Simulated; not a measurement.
Single-point calculation of CH$_{7}$N$_{2}$O (charge +1)

The run: single-point calculation of CH$_{7}$N$_{2}$O, charge +1, SMILES [NH4+].NC=O. Method and program: RKS PBE0-D4/def2-TZVPPD.

The geometry is a complex of two molecules. The geometry comes from this level: PBE0-D4/def2-TZVP.

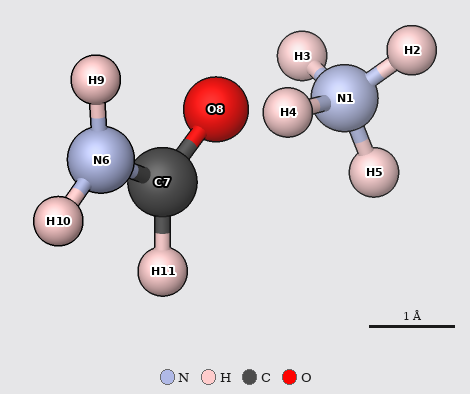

*The input geometry (ball-and-stick view, seen at a tilt; atoms are numbered from 1 in the order of the input).*

Bond lengths as drawn: C–H 1.10 Å, C–N 1.32 Å, C–O 1.23 Å and H–N 1.01 to 1.11 Å.

### Key numbers

- outcome: converged
- total energy: −6168.6037 eV
- mean-field energy: −6168.5186 eV
- dispersion energy: −0.0851 eV
- SCF solution under orbital rotations: stable
- HOMO: −12.84 eV
- LUMO: −4.44 eV
- hardware: 4 threads of Arm Neoverse V1, 23 GiB of memory available, shared host
- wall time: 2.4 s (CPU time 8.6 s)
- peak memory: 0.51 GiB

### The input
```yaml
crystal:
  periodic: [false, false, false]
  atoms:
    - {symbol: N, position_ang: [0.510702, -0.033957, -2.199612]}
    - {symbol: H, position_ang: [-0.260296, 0.316271, -2.766152]}
    - {symbol: H, position_ang: [0.733546, -0.980084, -2.504305]}
    - {symbol: H, position_ang: [0.206412, -0.044355, -1.133093]}
    - {symbol: H, position_ang: [1.323587, 0.559793, -2.350899]}
    - {symbol: N, position_ang: [-0.792621, -0.079162, 2.379494]}
    - {symbol: C, position_ang: [-0.054493, 0.140432, 1.310246]}
    - {symbol: O, position_ang: [-0.407428, -0.172707, 0.169071]}
    - {symbol: H, position_ang: [-1.694534, -0.523487, 2.289802]}
    - {symbol: H, position_ang: [-0.473458, 0.189527, 3.295378]}
    - {symbol: H, position_ang: [0.908684, 0.627828, 1.509970]}
basis:
  gaussian: {orbitals: "def2-TZVPPD.json"}
total_charge: 1
hamiltonian: {xc: pbe0, dispersion: d4}
output: {orbitals: {seedname: orbitals}}
```

Launch command:
```bash
dft run in.yaml --threads 4 --pin off --events-out ev --progress --plain --max-ram 9574MiB
```

### Log
```
Functional definition: PBE0
  name "PBE0"
  cite "Adamo & Barone, J. Chem. Phys. 110, 6158 (1999) doi:10.1063/1.478522"
  cite "Perdew, Burke & Ernzerhof, Phys. Rev. Lett. 77, 3865 (1996) doi:10.1103/PhysRevLett.77.3865"
  parent pbe
  parameter a = 0.25
  parameter kappa = 0.804
  parameter beta = 0.06672455060314922
  exchange = (1 - a)*pbe_x(kappa = kappa, mu = beta*pi^2/3) + a*exact_x
  correlation = pbe_c(beta = beta)
1129 factors; their error is unknown
mean field evaluation 1: about -6152.0024 eV, gradient 9.8e1 eV
mean field evaluation 2: about -6136.4808 eV, gradient 1.3e2 eV
mean field evaluation 4: about -6168.3652 eV, gradient 9.1e0 eV
mean field evaluation 8: about -6168.5183 eV, gradient 4.7e-1 eV
mean field -6168.51855934 eV, -226.6888758838 hartree, gradient 6.1e-5 eV, S^2 0.000000; 0 other end points of the search recorded, 0 dependent functions left out
reference -6168.51859212 eV, -226.6888770882 hartree; 17, 17 occupied and 253, 253 virtual orbitals, 1129 factors
Total energy: -6168.60371984 eV, -226.6920054744 hartree
```

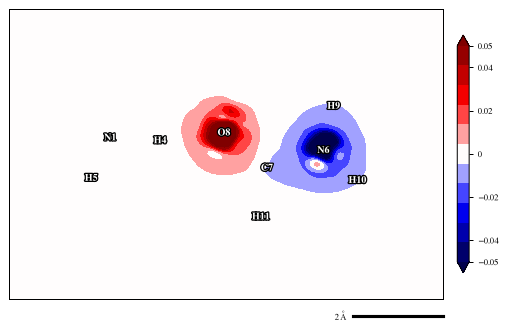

*One frontier orbital on the plane of atoms N6, C7 and O8 (values in Å⁻³ᐟ²; the overall sign is arbitrary).*

The HOMO, at −12.84 eV.

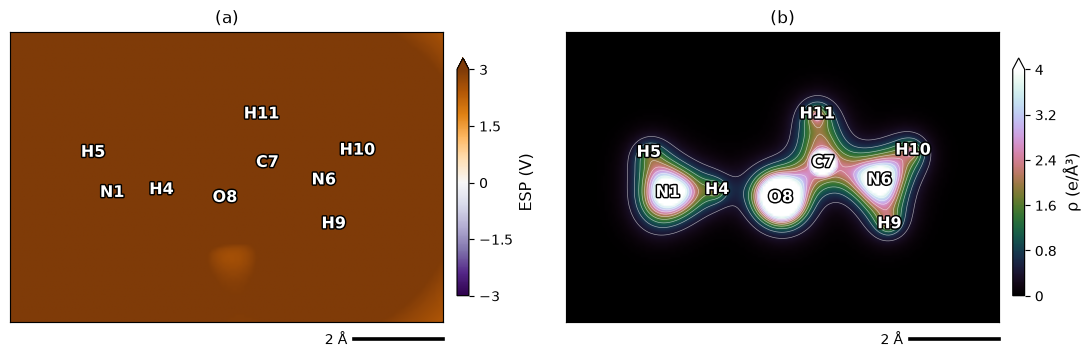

*(a) molecular electrostatic potential; (b) total electron density on the plane of atoms H9, N6 and H10.*

The section cuts through N, H, C and O sites. N–H (1.01 Å): ρ is about 3 e/Å³ halfway, with its minimum of 2.3 e/Å³ about 0.8 Å from N. C–H (1.10 Å): ρ at the midpoint is about 2.1 e/Å³. The potential has no marked negative region in this plane.

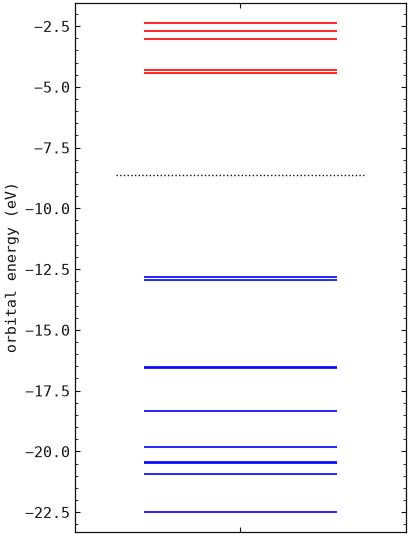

*Orbital energies near the frontier; the dotted line parts filled from empty levels, and levels within 0.02 eV of each other stand side by side.*

Highest filled −12.84 eV, lowest empty −4.44 eV, 8.40 eV apart.
